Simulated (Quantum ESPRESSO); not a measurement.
# The crystal structure of CsCl

CsCl, cubic, space group Fm3̄m (No. 225), with a = 6.930 Å. Cell and atoms were relaxed with vdW-DF in Quantum ESPRESSO.

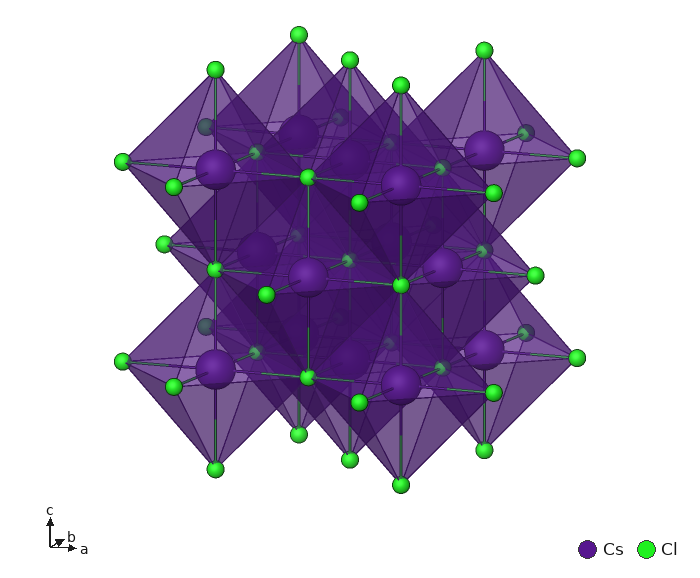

The Cs atoms sit inside the shaded polyhedra. The frame is the conventional cell. Atoms beyond the cell are drawn where they complete the neighbours of those inside.

Around each Cs lie six Cl, at the corners of a regular octahedron, 3.47 Å away. The CsCl₆ octahedra share edges and corners with one another. Each Cl is bound to six Cs. The bonds link all atoms into one three-dimensional net.

The conventional cell holds 4 formula units in 332.9 Å³, which makes a density of 3.36 g/cm³. CsCl normally takes another structure (Pm3̄m).

Run time: 54 s on 8 MPI ranks of Arm Neoverse V2, shared host (Quantum ESPRESSO's pw.x, cell relaxation, vdW-DF-cx, CsCl, 2 atoms, k-mesh 4×4×4, cutoff 612.3 eV).

[This study's Quantum ESPRESSO runs used version 7.5.]
